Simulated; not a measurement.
**Single-point calculation of Mg5Zn**

Mg5Zn (P-6m2, 6 atoms in the cell), computed with DFT r2SCAN, scalar-relativistic, plane waves, PAW, no spin polarisation.

The structure derives from a Materials Project entry. Figures and captions count atoms from 1; the log counts them from 0 in places.

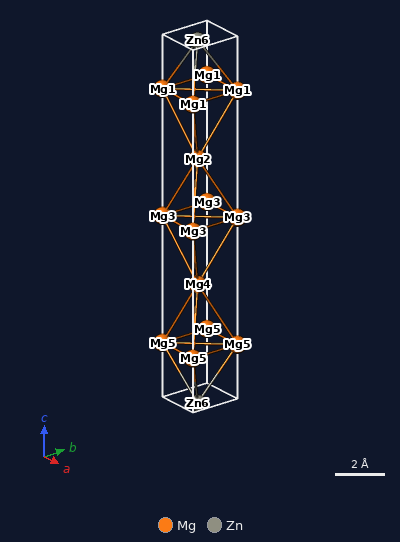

**Figure 1.** The input geometry (ball-and-stick view of the cell of the calculation, seen slightly off an axis; atoms are numbered from 1 in the order of the input).

The input
```yaml
crystal:
  lattice:
    - [3.1109018608, 0.0, 0.0]
    - [-1.5554509304, 2.6941200402, 0.0]
    - [0.0, 0.0, 15.360453]
  atoms:
    - { symbol: Mg, position: [0.0, 0.0, 0.850294] }
    - { symbol: Mg, position: [0.66666667, 0.33333333, 0.673418] }
    - { symbol: Mg, position: [0.0, 0.0, 0.5] }
    - { symbol: Mg, position: [0.66666667, 0.33333333, 0.326582] }
    - { symbol: Mg, position: [0.0, 0.0, 0.149706] }
    - { symbol: Zn, position: [0.66666667, 0.33333333, 0.0] }
basis:
  ecutwfc: 500
  fft_grid_basis: typed
kpoints:
  mp_grid: { grid: [12, 12, 4] }
hamiltonian:
  xc: r2scan
  pseudopotentials: { kind: paw }
scf:
  occupations: { method: gaussian, width: 0.05 }
output:
  forces: true
  stress: true
  eigenvalues: true
  bader: true
  write_density: true
  volumetric_format: npy
  elf: true
```

Run as:
```bash
dft run input.yaml --threads 2 --pin off --max-ram 4096MiB --backend cpu --events-out ev --progress --plain --runs-dir out
```

The program's output
```
Engine: dft, x86_64-unknown-linux-gnu
Pseudopotentials: kind: paw
Pseudopotential: Mg, paw, valence charge 10, recommended cutoff 500 eV (meta_gga), Mg.paw
Pseudopotential: Zn, paw, valence charge 12, recommended cutoff 500 eV (meta_gga), Zn.paw
Functional definition: r2SCAN
  parameter k0 = 0.174
  parameter k1 = 0.065
  parameter a1 = 4.9479
  exchange = r2scan_x(k0 = k0, k1 = k1, a1 = a1)
  correlation = r2scan_c
Crystal: 6 atoms, lattice volume = 128.738 Å³
Basis set: ecut = 500 eV, 3297 PW (Γ), exchange–correlation on 96×96×480 points (64 copies of the dense FFT grid, shifted against one another)
Bands: 38, of which v1, the nominal top of the filled ones, is band 31 counted from 1 (30 counted from 0)
Symmetry: 12 space group operations
Space group: P-6m2 (ITA 187), of the structure as read, at distance tolerance 5.0e-5 Å
k-points: 57 of 576 (time reversal used)
Non-local potential: Mg, projectors of the file, l = 0: 3, l = 1: 2, l = 2: 1
Non-local potential: Zn, projectors of the file, l = 0: 2, l = 1: 2, l = 2: 3, l = 3: 1
PAW form: soft (Blöchl's): semilocal exchange-correlation on the pseudo side does not see the compensation charge
PAW frozen core: Mg, regenerated for the run's functional (the file was generated under x = pbe(κ = 0.804, μ = 0.2195149727645171), c = pbe(β = 0.06672455060314922))
PAW frozen core: Zn, regenerated for the run's functional (the file was generated under x = pbe(κ = 0.804, μ = 0.2195149727645171), c = pbe(β = 0.06672455060314922))
PAW one-centre angular grid: Mg, 302 points (default); XC on 224 Gauss nodes
PAW one-centre angular grid: Zn, 590 points (default); XC on 261 of its mesh's 2673 points in the sphere
Initial density: superposition of atomic densities (neutral atoms: chi_scale 0, normalization atom), corrected by the library's trained network
Initial wavefunctions: pseudopotential atomic-orbital guess
Functional: x = r2scan, c = r2scan; τ floored in thin density (d = 2e-4 eV/Å³)
SCF iter   1: F=—  HF=-12957.573369 eV  |F-HF|=—  |Δ(HF+E_count)|=         —  Δρ=1.04e-2  dr2=7.99e-2  dr2_τ=2.32e-3  ethr=1.77e-3  ⟨swp⟩=8.7  Hψ=9453  notcnv=0  defer=10
preconditioner: auto → Kerker (q_TF=auto, 2.415 Å⁻¹)  [metal: Δε(μ)=0.008 eV  Ē_g=8.460 eV  σ=0.050 eV  W_gap=0.09  n_scr=28 (ndim 8)  ℏωp=15.4 eV  f_vac=0.000  D(μ)=2.50/eV (n_scr^D=8)]
SCF iter   2: F=—  HF=-12957.585356 eV  |F-HF|=—  |Δ(HF+E_count)|=   1.20e-2  Δρ=3.04e-3  dr2=1.05e-2  dr2_τ=3.10e-4  ethr=1.29e-4  ⟨swp⟩=3.0  Hψ=4696  notcnv=0  defer=93
SCF iter   3: F=—  HF=-12957.583708 eV  |F-HF|=—  |Δ(HF+E_count)|=   1.65e-3  Δρ=2.33e-3  dr2=8.91e-3  dr2_τ=6.50e-5  ethr=1.70e-5  ⟨swp⟩=2.0  Hψ=3004  notcnv=0  defer=93
SCF iter   4: F=—  HF=-12957.583460 eV  |F-HF|=—  |Δ(HF+E_count)|=   2.48e-4  Δρ=6.49e-4  dr2=1.79e-3  dr2_τ=8.82e-6  ethr=1.44e-5  ⟨swp⟩=2.0  Hψ=2497  notcnv=0  defer=93
SCF iter   5: F=—  HF=-12957.583426 eV  |F-HF|=—  |Δ(HF+E_count)|=   3.43e-5  Δρ=2.06e-4  dr2=1.04e-4  dr2_τ=2.12e-7  ethr=2.89e-6  ⟨swp⟩=2.0  Hψ=2656  notcnv=0  defer=93
SCF iter   6: F=—  HF=-12957.583411 eV  |F-HF|=—  |Δ(HF+E_count)|=   1.48e-5  Δρ=4.75e-5  dr2=4.51e-6  dr2_τ=4.54e-8  ethr=1.68e-7  ⟨swp⟩=2.1  Hψ=2575  notcnv=0  defer=93
SCF iter   7: F=—  HF=-12957.583389 eV  |F-HF|=—  |Δ(HF+E_count)|=   2.26e-5  Δρ=2.36e-5  dr2=1.22e-6  dr2_τ=6.84e-9  ethr=7.27e-9  ⟨swp⟩=2.0  Hψ=2515  notcnv=0  defer=93
SCF iter   8: F=-12957.583389 eV  HF=-12957.583389 eV  |F-HF|=5.28e-8  |Δ(HF+E_count)|=   1.74e-7  Δρ=4.81e-6  dr2=9.99e-8  dr2_τ=3.40e-10  ethr=1.61e-10  ⟨swp⟩=8.5  Hψ=10489  notcnv=0
SCF 1 converged in 8 iterations: F = -12957.583389 eV  dr2 = 9.99e-8
  greatest PAW one-centre occupation: 1.000 electrons in one spin orbital (limit 2), on the Mg atom at site 2 (counted from 0), in its partial waves of l = 0
SCF converged after 8 iterations
Free energy (F): -12957.583389 eV
Harris-Foulkes:  -12957.583389 eV  (|F-HF|=5.28e-8)
Internal energy: -12957.580118 eV  (E = F + TS)
E sigma→0 (E₀):  -12957.581753 eV
Entropy (-TS):   -0.003271 eV (-0.545 meV/atom)
Fermi energy:    6.238459 eV
--- Per-component energies (eV) ---
  E_band       = -1831.687413
  E_kinetic    = 501.762586
  E_local      = -10125.747594  (includes V_loc(G=0)·N_el)
  E_nonlocal   = 1093.202607
  E_hartree    = 3774.950727
  E_xc         = -256.022924
  E_vxc        = -245.917081  (∫ρ·V_xc dr)
  E_paw        = -3327.588301  (= ΣΔE_a)
  E_vpaw       = -620.755473  (= ΣTr[D̂ρ^β])
  E_aug_tail   = -0.000059  (compensation charges beyond the density's cutoff)
  E_vtau       = 15.869789  (kinetic-family band-sum trace: ∫τ·v_τ [+ j·A + Jᵃ·Aᵃ] dr)
  E_ewald      = -4617.823500
  E_core_change = -0.313660  (= ΣΔE_core)
  E_smearing   = -0.003271  (= −TS)
  E_closure    = 0.000000  (closes the sum)
  Σ components = -12957.583389   (vs F -12957.583389, Δ=0.00e0)
--- Forces (eV/Å), atoms counted from 1 ---
  atom   1  Mg    -0.00000000     0.00000000     0.10417157
  atom   2  Mg     0.00000000    -0.00000000     0.07231880
  atom   3  Mg    -0.00000000     0.00000000     0.00000000
  atom   4  Mg     0.00000000    -0.00000000    -0.07231880
  atom   5  Mg    -0.00000000     0.00000000    -0.10417157
  atom   6  Zn     0.00000000    -0.00000000     0.00000000
  max |Σ_I F_I| component: 1.18e-16 eV/Å
--- Stress (GPa, compression-positive) ---
        0.577836      -0.000000      -0.000000
        0.000000       0.577836      -0.000000
       -0.000000      -0.000000      -3.477424
  P = ⅓ Tr σ = -0.7739 GPa (-7.739 kbar)
--- Band table (eV; the first three rows and the last of 57) ---
  k-point 0: bands = ["-72.6721", "-72.6721", "-72.6480", "-72.6399", "-72.6399", "-37.7789", "-37.7743", "-37.7510", "-37.7510", "-37.7509", "-37.7509", "-37.7460", "-37.7352", "-37.7347", "-37.7263", "-37.7263", "-37.7213", "-37.7213", "-37.7213", "-37.7213", "-1.9803", "-1.3120", "-1.0930", "-1.0930", "-0.9386", "-0.9386", "-0.8452", "-0.5565", "1.2668", "1.2722", "4.2391", "4.9375", "8.9272", "9.3450", "14.4527", "14.9815", "17.9614", "17.9614"]
  k-point 1: bands = ["-72.6721", "-72.6721", "-72.6480", "-72.6399", "-72.6399", "-37.7789", "-37.7743", "-37.7510", "-37.7510", "-37.7509", "-37.7509", "-37.7460", "-37.7351", "-37.7347", "-37.7263", "-37.7263", "-37.7213", "-37.7213", "-37.7213", "-37.7213", "-1.9762", "-1.3079", "-1.0930", "-1.0930", "-0.9669", "-0.9386", "-0.9386", "-0.3227", "0.6527", "1.9706", "3.5856", "5.6611", "7.8978", "10.4421", "13.2367", "16.1993", "17.9626", "17.9626"]
  k-point 2: bands = ["-72.6721", "-72.6721", "-72.6480", "-72.6399", "-72.6399", "-37.7789", "-37.7743", "-37.7510", "-37.7510", "-37.7509", "-37.7509", "-37.7460", "-37.7350", "-37.7348", "-37.7263", "-37.7263", "-37.7213", "-37.7213", "-37.7213", "-37.7213", "-1.9719", "-1.3024", "-1.0930", "-1.0930", "-1.0413", "-0.9386", "-0.9386", "0.0351", "0.1938", "2.7390", "2.7579", "6.5589", "6.9152", "11.5943", "12.0283", "17.1873", "17.9638", "17.9638"]
  k-point 56: bands = ["-72.6689", "-72.6689", "-72.6448", "-72.6366", "-72.6366", "-37.7764", "-37.7753", "-37.7752", "-37.7749", "-37.7704", "-37.7685", "-37.7500", "-37.7488", "-37.7453", "-37.7453", "-37.7449", "-37.7447", "-37.7440", "-37.7311", "-37.7310", "-1.1687", "-1.1593", "-1.0778", "-1.0398", "-1.0343", "4.8410", "5.7033", "5.8387", "5.9977", "6.0266", "6.1135", "6.4606", "6.6371", "7.0285", "7.1547", "7.8227", "8.7092", "9.6223"]
--- Bader charges: 6 sites ---
  site symbol  charge [e]  shift [e] shared [e]
     0     Mg      1.0763     0.0000     1.0090
     1     Mg      0.6121     0.0000     0.0298
     2     Mg      0.6789     0.0000     0.0221
     3     Mg      0.6121     0.0000     0.0298
     4     Mg      1.0763     0.0000     1.0090
     5     Zn     -2.0998     0.0001    -2.0998
  maxima off the nuclei: 3, with 1.9559 electrons
  on the straight line to a nucleus their density falls by 4.9e-3 to 6.1e-3 of itself; PAW files or a low cutoff
  can make one that falls by little (a run on other files and one at a higher cutoff tell): if they did, read the shared
  charge, to which what the maxima have on the atom's side is counted
  estimated error of the sums over rays = 6.4e-4 e
```

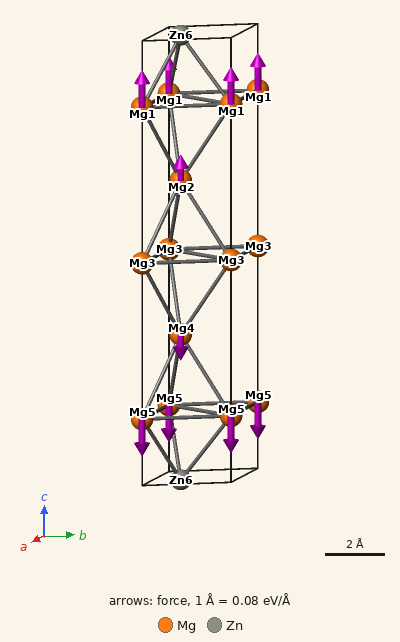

**Figure 2.** Forces on the atoms as pink arrows (ball-and-stick view of the cell of the calculation, seen slightly off an axis; atoms are numbered from 1 in the order of the input). The largest act on Mg1, Mg5 (0.10 eV/Å); Mg2, Mg4 (0.07 eV/Å). The geometry is not a stationary point of this energy.

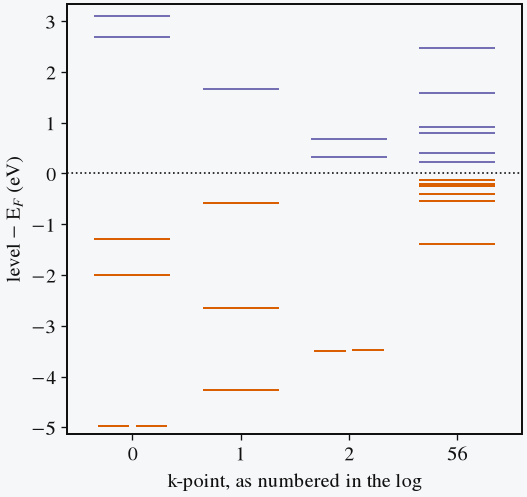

**Figure 3.** Kohn–Sham levels near the Fermi level (dotted) at the few k-points that the log prints; levels within 0.02 eV of each other stand side by side. The system is metallic on the full mesh.

Key numbers

```json
{"quantity": "outcome", "value": "converged"}
{"quantity": "space group (tolerance 0.01 Å)", "value": "P-6m2 (187)"}
{"quantity": "electrons treated", "value": "62"}
{"quantity": "free energy", "value": "−12957.5834 eV"}
{"quantity": "Fermi energy", "value": "6.238 eV"}
{"quantity": "gap on the k-point mesh", "value": "none (metallic)"}
{"quantity": "pressure", "value": "−0.77 GPa"}
{"quantity": "largest force (length of the vector)", "value": "0.104 eV/Å"}
{"quantity": "hardware", "value": "2 threads of AMD EPYC (Zen 3), 189 GiB of memory available, shared host"}
{"quantity": "wall time", "value": "2.4 min (CPU time 4.4 min)"}
{"quantity": "peak memory", "value": "0.74 GiB"}
```
